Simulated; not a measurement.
Run report: Al2O3, geometry relaxation (part 1 of 2)

- system: Al2O3 (P1, 20 atoms in the cell)
- method: DFT PBE, scalar-relativistic, plane waves, PAW, no spin polarisation

The structure derives from a Materials Project entry. It belongs to a series of runs on one base structure; here: the perfect supercell shaken and relaxed. Figures and captions count atoms from 1; the log counts them from 0 in places.

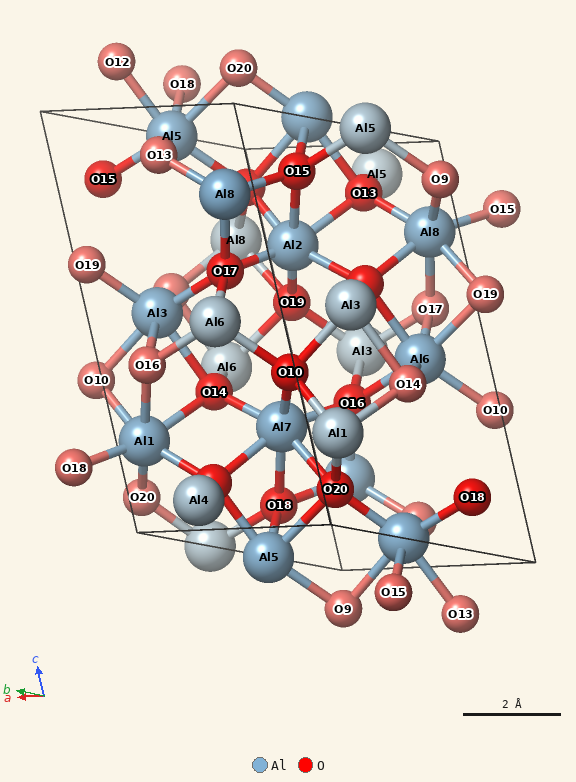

The input geometry (ball-and-stick view of the cell of the calculation, set on other vectors, seen at an oblique angle; neighbours outside the cell are drawn fainter; atoms are numbered from 1 in the order of the input). An atom can appear more than once, as a periodic image.

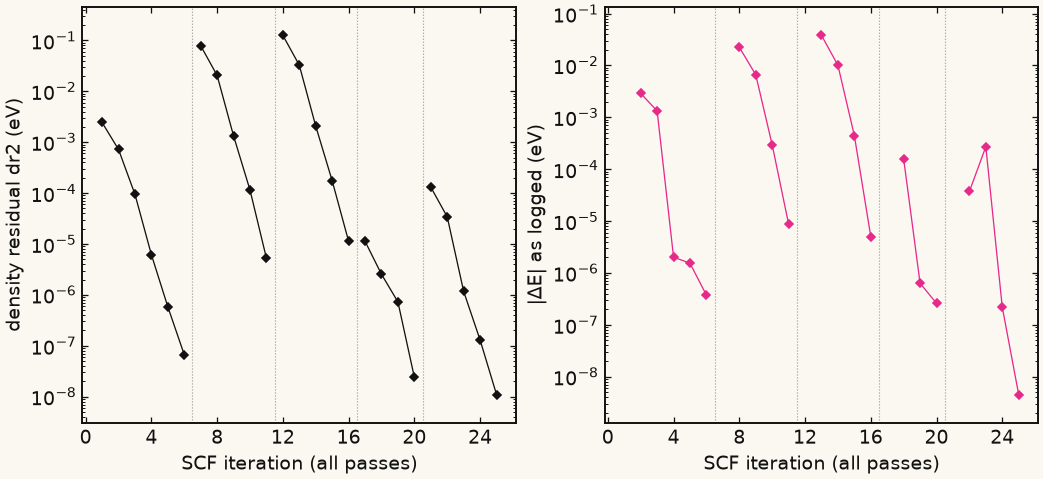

Convergence of the self-consistent field: density residual dr2 and size of the energy change against the SCF iteration. The dotted lines part the SCF passes of the relaxation: geometry steps, rejected trials and re-solves on a re-selected basis. The 5 passes take 4 to 6 iterations each, 25 in all.

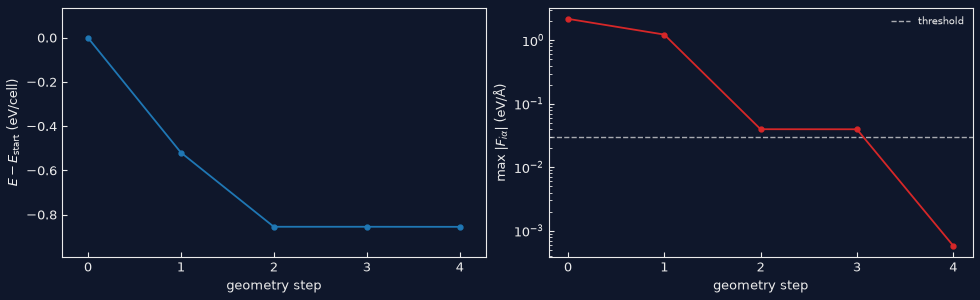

Progress of the relaxation, step by step (the first geometry is step 0 here and step 1 in the log).

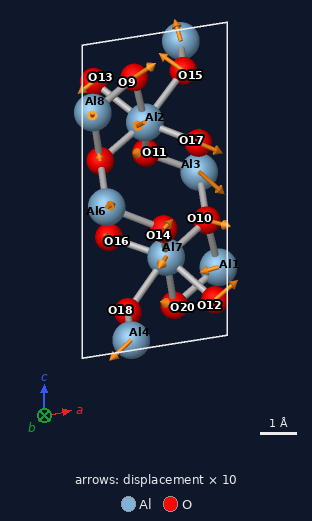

The starting structure with the displacements as orange arrows, magnified 10 times (ball-and-stick view of the cell of the calculation, along the b axis). Over 4 geometry steps the energy falls by 0.855 eV per cell of the calculation. The largest force component goes from 2.2 to 0.00058 eV/Å. The largest move is that of Al3, 0.10 Å. Largest moves by element: Al 0.10 Å, O 0.09 Å. The lattice vectors keep their values. Among the contacts that change: Al3–O11 1.719 → 1.874 Å, Al2–O11 2.010 → 1.874 Å, Al2–O9 1.873 → 1.991 Å, Al3–O16 2.109 → 1.991 Å. Among the angles that change: O12–Al4–O15 157.3° → 164.2°, O10–Al7–O12 96.8° → 90.8°, O12–Al1–O20 95.4° → 101.2°. The space group (tolerance 0.01 Å) goes from P1 (No. 1) to R-3c (No. 167). (Atoms are counted from 1 in the order of the input.)

The input that produced these results follows, with the program's output.

Input:
```yaml
crystal:
  lattice:
    - [2.4042988847, -4.1643678249, 0.0]
    - [4.8085977694, 0.0, 0.0]
    - [2.4042988847, -1.3881226083, 8.7498239038]
  atoms:
    - { symbol: Al, position: [0.9381916366, 0.9227170948, 0.221954976] }
    - { symbol: Al, position: [0.4321027683, 0.4100338011, 0.722287963] }
    - { symbol: Al, position: [0.8054186796, 0.8247344666, 0.5360954976] }
    - { symbol: Al, position: [0.3381326255, 0.3218050733, 0.0331523885] }
    - { symbol: Al, position: [0.679514603, 0.6780175881, 0.9638118668] }
    - { symbol: Al, position: [0.1688888247, 0.1775559265, 0.4705289821] }
    - { symbol: Al, position: [0.5783275959, 0.5816041439, 0.2811045755] }
    - { symbol: Al, position: [0.0736552245, 0.0671954384, 0.7795359743] }
    - { symbol: O, position: [0.3590894172, 0.0926378988, 0.8709599575] }
    - { symbol: O, position: [0.8573589545, 0.5918038317, 0.3776264537] }
    - { symbol: O, position: [0.4393728767, 0.832687613, 0.6239388087] }
    - { symbol: O, position: [0.9143159572, 0.3289273825, 0.1192394843] }
    - { symbol: O, position: [0.0788580407, 0.6771649767, 0.877495768] }
    - { symbol: O, position: [0.5614135015, 0.1862212825, 0.3717137677] }
    - { symbol: O, position: [0.6973265339, 0.3727065893, 0.867513126] }
    - { symbol: O, position: [0.1844009685, 0.8761017424, 0.3731700168] }
    - { symbol: O, position: [0.8010567372, 0.1294991033, 0.6289618339] }
    - { symbol: O, position: [0.3144606211, 0.6288749904, 0.1250932442] }
    - { symbol: O, position: [0.1253021225, 0.4365563638, 0.6215884375] }
    - { symbol: O, position: [0.6339547017, 0.9410228334, 0.1224404956] }
basis:
  ecutwfc: 420
  xc_grid: 2
kpoints:
  mp_grid: { grid: [3, 3, 3], shift: [0.0, 0.0, 0.0] }
hamiltonian:
  xc: pbe
scf:
  occupations: { method: gaussian, width: 0.02 }
output:
  forces: true
  stress: false
  eigenvalues: true
relax:
  adjacent_minimum: "off"
  f_tol: 0.03
  max_steps: 25
```

Launched with:
```bash
dft run input.yaml --threads 8 --pin off --max-ram 16384MiB --backend cpu --events-out ev --progress --plain --runs-dir out
```

What the program printed:
```
Engine: dft, aarch64-unknown-linux-gnu
Pseudopotentials: kind: paw
Pseudopotential: Al, paw, valence charge 3, recommended cutoff 420 eV (normal), Al.paw
Pseudopotential: O, paw, valence charge 6, recommended cutoff 420 eV (normal), O.paw
Functional definition: PBE
  parameter kappa = 0.804
  parameter beta = 0.06672455060314922
  exchange = pbe_x(kappa = kappa, mu = beta*pi^2/3)
  correlation = pbe_c(beta = beta)
Crystal: 20 atoms, lattice volume = 175.213 Å³
Basis set: ecut = 420 eV, 3407 PW (Γ), exchange–correlation on 72×72×128 points (8 copies of the dense FFT grid, shifted against one another)
Bands: 68, of which v1, the nominal top of the filled ones, is band 48 counted from 1 (47 counted from 0)
Symmetry: 1 space group operations
Space group: P1 (ITA 1), of the structure as read, at distance tolerance 5.6e-5 Å
k-points: 14 of 27 (time reversal used)
Non-local potential: Al, projectors of the file, l = 0: 2, l = 1: 2, l = 2: 1
Non-local potential: O, projectors of the file, l = 0: 2, l = 1: 2, l = 2: 1
PAW form: soft (Blöchl's): semilocal exchange-correlation on the pseudo side does not see the compensation charge
PAW one-centre angular grid: Al, 110 points (default); XC on 64 Gauss nodes
PAW one-centre angular grid: O, 110 points (default); XC on 64 Gauss nodes
Initial density: superposition of atomic densities (neutral atoms: chi_scale 0, normalization atom), corrected by the library's trained network
Initial wavefunctions: pseudopotential atomic-orbital guess
Functional: x = pbe(κ = 0.804, μ = 0.2195149727645171), c = pbe(β = 0.06672455060314922)
SCF iter   1: F=—  HF=-11138.353907 eV  |F-HF|=—  |Δ(HF+E_count)|=         —  Δρ=1.68e-3  dr2=2.44e-3  ethr=1.77e-3  ⟨swp⟩=7.0  Hψ=4500  notcnv=0  defer=79
preconditioner: auto → Resta (q_TF=auto, 2.468 Å⁻¹)  ε∞=3.6  [insulator: Δε(μ)=5.608 eV  Ē_g=17.098 eV  σ=0.020 eV  W_gap=1.00  n_scr=42 (ndim 8)  ℏωp=27.5 eV  f_vac=0.000  D(μ)=0.00/eV (n_scr^D=0)  ε∞_Penn≈3.6]
SCF iter   2: F=—  HF=-11138.356822 eV  |F-HF|=—  |Δ(HF+E_count)|=   2.91e-3  Δρ=9.29e-4  dr2=7.21e-4  ethr=2.54e-6  ⟨swp⟩=2.2  Hψ=1864  notcnv=0  defer=199
SCF iter   3: F=—  HF=-11138.358147 eV  |F-HF|=—  |Δ(HF+E_count)|=   1.33e-3  Δρ=2.75e-4  dr2=9.47e-5  ethr=7.52e-7  ⟨swp⟩=2.0  Hψ=1333  notcnv=0  defer=199
iter 4 did not close the SCF: its close was put off for the readings that it lacked (scf_convergence_deferred on its scf_iter line)
SCF iter   4: F=-11138.358149 eV  HF=-11138.358149 eV  |F-HF|=2.81e-7  |Δ(HF+E_count)|=   2.02e-6  Δρ=7.93e-5  dr2=6.16e-6  ethr=9.86e-8  ⟨swp⟩=2.1  Hψ=1292  notcnv=0  defer=199
iter 5 did not close the SCF: its close was put off for the readings that it lacked (scf_convergence_deferred on its scf_iter line)
SCF iter   5: F=-11138.358151 eV  HF=-11138.358150 eV  |F-HF|=2.53e-7  |Δ(HF+E_count)|=   1.54e-6  Δρ=2.21e-5  dr2=5.83e-7  ethr=6.41e-9  ⟨swp⟩=2.0  Hψ=1270  notcnv=0  defer=199
SCF iter   6: F=-11138.358151 eV  HF=-11138.358151 eV  |F-HF|=2.16e-8  |Δ(HF+E_count)|=   3.74e-7  Δρ=7.23e-6  dr2=6.67e-8  ethr=6.07e-10  ⟨swp⟩=12.1  Hψ=4688  notcnv=0
SCF 1 converged in 6 iterations: F = -11138.358151 eV  dr2 = 6.67e-8
  greatest PAW one-centre occupation: 0.860 electrons in one spin orbital (limit 2), on the O atom at site 10 (counted from 0), in its partial waves of l = 0
relax step   1: F+E_penalty+E_count = -11138.35815073 eV  Δ(F+E_penalty+E_count) = +0.000e0 eV  max|allowed force component| = 2.181e0 eV/Å  Δτ_max = 0.0000 Å  (6 SCF iters, dr2 threshold 2.25e-5 eV, accepted)
Initial density: handed on by an earlier stage of this run
Initial wavefunctions: those handed on with the density
iter 1 solved again at ethr=8.12e-5 eV; its pass at ethr=3.10e-3 eV (dr2=7.79e-2 eV) is discarded
SCF iter   1: F=—  HF=-11138.906534 eV  |F-HF|=—  |Δ(HF+E_count)|=         —  Δρ=6.64e-3  dr2=7.88e-2  ethr=8.12e-5  ⟨swp⟩=2.0  Hψ=3167  notcnv=0  defer=192
preconditioner: auto → Resta (q_TF=auto, 2.468 Å⁻¹)  ε∞=3.6  [insulator: Δε(μ)=5.749 eV  Ē_g=17.190 eV  σ=0.020 eV  W_gap=1.00  n_scr=42 (ndim 8)  ℏωp=27.5 eV  f_vac=0.000  D(μ)=0.00/eV (n_scr^D=0)  ε∞_Penn≈3.6]
SCF iter   2: F=—  HF=-11138.884001 eV  |F-HF|=—  |Δ(HF+E_count)|=   2.25e-2  Δρ=3.26e-3  dr2=2.05e-2  ethr=8.12e-5  ⟨swp⟩=3.2  Hψ=1355  notcnv=0  defer=192
SCF iter   3: F=—  HF=-11138.877375 eV  |F-HF|=—  |Δ(HF+E_count)|=   6.63e-3  Δρ=1.02e-3  dr2=1.33e-3  ethr=2.14e-5  ⟨swp⟩=2.9  Hψ=1422  notcnv=0  defer=192
SCF iter   4: F=—  HF=-11138.877079 eV  |F-HF|=—  |Δ(HF+E_count)|=   2.96e-4  Δρ=2.80e-4  dr2=1.15e-4  ethr=1.39e-6  ⟨swp⟩=2.1  Hψ=1405  notcnv=0  defer=192
SCF iter   5: F=-11138.877069 eV  HF=-11138.877070 eV  |F-HF|=4.43e-7  |Δ(HF+E_count)|=   8.79e-6  Δρ=5.43e-5  dr2=5.25e-6  ethr=1.04e-7  ⟨swp⟩=14.1  Hψ=5420  notcnv=0
SCF 2 converged in 5 iterations: F = -11138.877069 eV  dr2 = 5.25e-6
  greatest PAW one-centre occupation: 0.859 electrons in one spin orbital (limit 2), on the O atom at site 10 (counted from 0), in its partial waves of l = 0
relax step   2: F+E_penalty+E_count = -11138.87706931 eV  Δ(F+E_penalty+E_count) = -5.189e-1 eV  max|allowed force component| = 1.233e0 eV/Å  Δτ_max = 0.0681 Å  (5 SCF iters, dr2 threshold 1.00e-4 eV, accepted)
SCF iter   1: F=—  HF=-11139.261366 eV  |F-HF|=—  |Δ(HF+E_count)|=         —  Δρ=8.43e-3  dr2=1.26e-1  ethr=1.29e-3  ⟨swp⟩=4.5  Hψ=2457  notcnv=0  defer=185
preconditioner: auto → Resta (q_TF=auto, 2.468 Å⁻¹)  ε∞=3.5  [insulator: Δε(μ)=5.850 eV  Ē_g=17.234 eV  σ=0.020 eV  W_gap=1.00  n_scr=42 (ndim 8)  ℏωp=27.5 eV  f_vac=0.000  D(μ)=0.00/eV (n_scr^D=0)  ε∞_Penn≈3.5]
SCF iter   2: F=—  HF=-11139.223269 eV  |F-HF|=—  |Δ(HF+E_count)|=   3.81e-2  Δρ=4.28e-3  dr2=3.26e-2  ethr=1.32e-4  ⟨swp⟩=2.1  Hψ=1237  notcnv=0  defer=185
SCF iter   3: F=—  HF=-11139.213157 eV  |F-HF|=—  |Δ(HF+E_count)|=   1.01e-2  Δρ=1.33e-3  dr2=2.07e-3  ethr=3.40e-5  ⟨swp⟩=3.0  Hψ=1440  notcnv=0  defer=185
SCF iter   4: F=—  HF=-11139.212711 eV  |F-HF|=—  |Δ(HF+E_count)|=   4.46e-4  Δρ=4.05e-4  dr2=1.75e-4  ethr=2.15e-6  ⟨swp⟩=2.2  Hψ=1406  notcnv=0  defer=185
SCF iter   5: F=-11139.212713 eV  HF=-11139.212716 eV  |F-HF|=3.58e-6  |Δ(HF+E_count)|=   5.04e-6  Δρ=8.95e-5  dr2=1.13e-5  ethr=9.89e-8  ⟨swp⟩=14.2  Hψ=5756  notcnv=0
SCF 3 converged in 5 iterations: F = -11139.212713 eV  dr2 = 1.13e-5
  greatest PAW one-centre occupation: 0.858 electrons in one spin orbital (limit 2), on the O atom at site 12 (counted from 0), in its partial waves of l = 0
relax step   3: F+E_penalty+E_count = -11139.21271268 eV  Δ(F+E_penalty+E_count) = -3.356e-1 eV  max|allowed force component| = 3.978e-2 eV/Å  Δτ_max = 0.0935 Å  (5 SCF iters, dr2 threshold 9.50e-5 eV, accepted)
iter 1 solved again at ethr=1.18e-8 eV; its pass at ethr=3.10e-3 eV (dr2=1.13e-5 eV) is discarded
SCF iter   1: F=—  HF=-11139.212875 eV  |F-HF|=—  |Δ(HF+E_count)|=         —  Δρ=8.98e-5  dr2=1.13e-5  ethr=1.18e-8  ⟨swp⟩=1.0  Hψ=2324  notcnv=0
preconditioner: auto → Resta (q_TF=auto, 2.468 Å⁻¹)  ε∞=3.5  [insulator: Δε(μ)=5.846 eV  Ē_g=17.231 eV  σ=0.020 eV  W_gap=1.00  n_scr=42 (ndim 8)  ℏωp=27.5 eV  f_vac=0.000  D(μ)=0.00/eV (n_scr^D=0)  ε∞_Penn≈3.5]
SCF iter   2: F=—  HF=-11139.212716 eV  |F-HF|=—  |Δ(HF+E_count)|=   1.59e-4  Δρ=3.75e-5  dr2=2.54e-6  ethr=1.18e-8  ⟨swp⟩=2.1  Hψ=1269  notcnv=0
SCF iter   3: F=—  HF=-11139.212716 eV  |F-HF|=—  |Δ(HF+E_count)|=   6.34e-7  Δρ=1.99e-5  dr2=7.27e-7  ethr=2.65e-9  ⟨swp⟩=2.1  Hψ=1305  notcnv=0
SCF iter   4: F=-11139.212717 eV  HF=-11139.212717 eV  |F-HF|=1.34e-8  |Δ(HF+E_count)|=   2.60e-7  Δρ=4.34e-6  dr2=2.41e-8  ethr=1.04e-10  ⟨swp⟩=5.4  Hψ=4074  notcnv=0
SCF 4 converged in 4 iterations: F = -11139.212717 eV  dr2 = 2.41e-8
relax step   4: F+E_penalty+E_count = -11139.21271661 eV  Δ(F+E_penalty+E_count) = -3.936e-6 eV  max|allowed force component| = 3.969e-2 eV/Å  Δτ_max = 0.0000 Å  (4 SCF iters, accepted)
SCF iter   1: F=—  HF=-11139.213325 eV  |F-HF|=—  |Δ(HF+E_count)|=         —  Δρ=2.60e-4  dr2=1.31e-4  ethr=1.30e-6  ⟨swp⟩=2.0  Hψ=1983  notcnv=0  defer=185
preconditioner: auto → Resta (q_TF=auto, 2.468 Å⁻¹)  ε∞=3.5  [insulator: Δε(μ)=5.851 eV  Ē_g=17.234 eV  σ=0.020 eV  W_gap=1.00  n_scr=42 (ndim 8)  ℏωp=27.5 eV  f_vac=0.000  D(μ)=0.00/eV (n_scr^D=0)  ε∞_Penn≈3.5]
SCF iter   2: F=—  HF=-11139.213288 eV  |F-HF|=—  |Δ(HF+E_count)|=   3.72e-5  Δρ=1.33e-4  dr2=3.42e-5  ethr=1.37e-7  ⟨swp⟩=1.0  Hψ=1106  notcnv=0  defer=185
SCF iter   3: F=—  HF=-11139.213016 eV  |F-HF|=—  |Δ(HF+E_count)|=   2.72e-4  Δρ=3.26e-5  dr2=1.17e-6  ethr=3.57e-8  ⟨swp⟩=2.0  Hψ=1271  notcnv=0  defer=185
SCF iter   4: F=—  HF=-11139.213016 eV  |F-HF|=—  |Δ(HF+E_count)|=   2.20e-7  Δρ=1.12e-5  dr2=1.30e-7  ethr=1.22e-9  ⟨swp⟩=2.1  Hψ=1351  notcnv=0  defer=185
SCF iter   5: F=-11139.213016 eV  HF=-11139.213016 eV  |F-HF|=1.17e-9  |Δ(HF+E_count)|=   4.54e-9  Δρ=3.06e-6  dr2=1.10e-8  ethr=1.04e-10  ⟨swp⟩=11.1  Hψ=4359  notcnv=0
SCF 5 converged in 5 iterations: F = -11139.213016 eV  dr2 = 1.10e-8
relax step   5: F+E_penalty+E_count = -11139.21301554 eV  Δ(F+E_penalty+E_count) = -2.989e-4 eV  max|allowed force component| = 5.800e-4 eV/Å  Δτ_max = 0.0024 Å  (5 SCF iters, accepted)
SCF converged after 5 iterations
Free energy (F): -11139.213016 eV
Harris-Foulkes:  -11139.213016 eV  (|F-HF|=1.17e-9)
Internal energy: -11139.213016 eV  (E = F + TS)
E sigma→0 (E₀):  -11139.213016 eV
Fermi energy:    10.284414 eV
--- Per-component energies (eV) ---
  E_band       = 105.896845
  E_kinetic    = 2356.721355
  E_local      = -4016.991763  (includes V_loc(G=0)·N_el)
  E_nonlocal   = 646.748183
  E_hartree    = 1487.659796
  E_xc         = -1224.588563
  E_vxc        = -1390.785360  (∫ρ·V_xc dr)
  E_paw        = -5641.956771  (= ΣΔE_a)
  E_vpaw       = -465.141278  (= ΣTr[D̂ρ^β])
  E_aug_tail   = 0.030286  (compensation charges beyond the density's cutoff)
  E_ewald      = -4746.835538
  E_smearing   = -0.000000  (= −TS)
  E_closure    = 0.000000  (closes the sum)
  Σ components = -11139.213016   (vs F -11139.213016, Δ=0.00e0)
```

The PBE relaxation behind this (20 atoms in its input) took 11 s of wall time on 8 threads of Arm Neoverse V2, with a peak memory of 0.78 GiB. The host was shared, so the time is rough. The program was a development build.
